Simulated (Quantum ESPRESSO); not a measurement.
# Sc: electrical resistivity against temperature

Sc (space group P6₃/mmc, No. 194); a = 3.318 Å and c = 5.165 Å. Computed with PBE in Quantum ESPRESSO: phonons by linear response on 3 × 3 × 2 wavevectors and couplings interpolated to a 26 × 26 × 14 mesh.

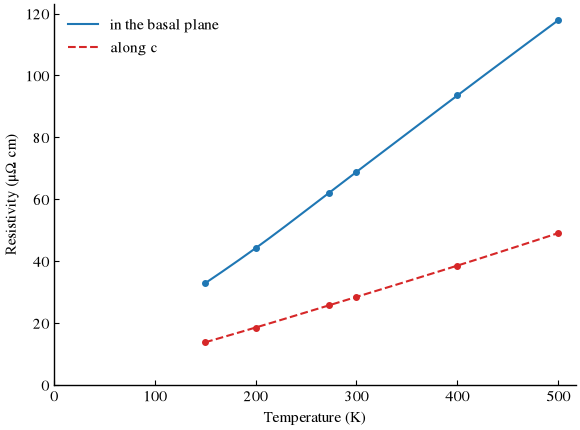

At 300 K scattering by phonons gives 68.8 μΩ cm in the basal plane and 28.4 μΩ cm along c. Above room temperature the resistivity in the basal plane rises as T to the power 1.05, almost in proportion to T. Impurities, defects and surfaces, which add to the resistivity of a real sample, are left out.

Measured cost of this study's runs, whether or not they are used above (PBE, Sc, 2 atoms, k-mesh 9×9×6, cutoff 1061.2 eV), all on 8 MPI ranks of Arm Neoverse V2, shared host:

| program | run | q-mesh | fine q-mesh | dense mesh | wall time |
| --- | --- | --- | --- | --- | --- |
| Quantum ESPRESSO's pw.x | SCF | – | – | – | 8.1 s |
| Quantum ESPRESSO's ph.x | phonons by linear response | 3×3×2 | – | – | 21 min |
| Quantum ESPRESSO's epw.x | resistivity from the Boltzmann equation | 3×3×2 | 13×13×7 | 26×26×14 | 8.5 min |

Each time is that of one step. Some steps read the files of earlier runs, which need not all be listed here.

[This study's Quantum ESPRESSO runs used version 7.5.]
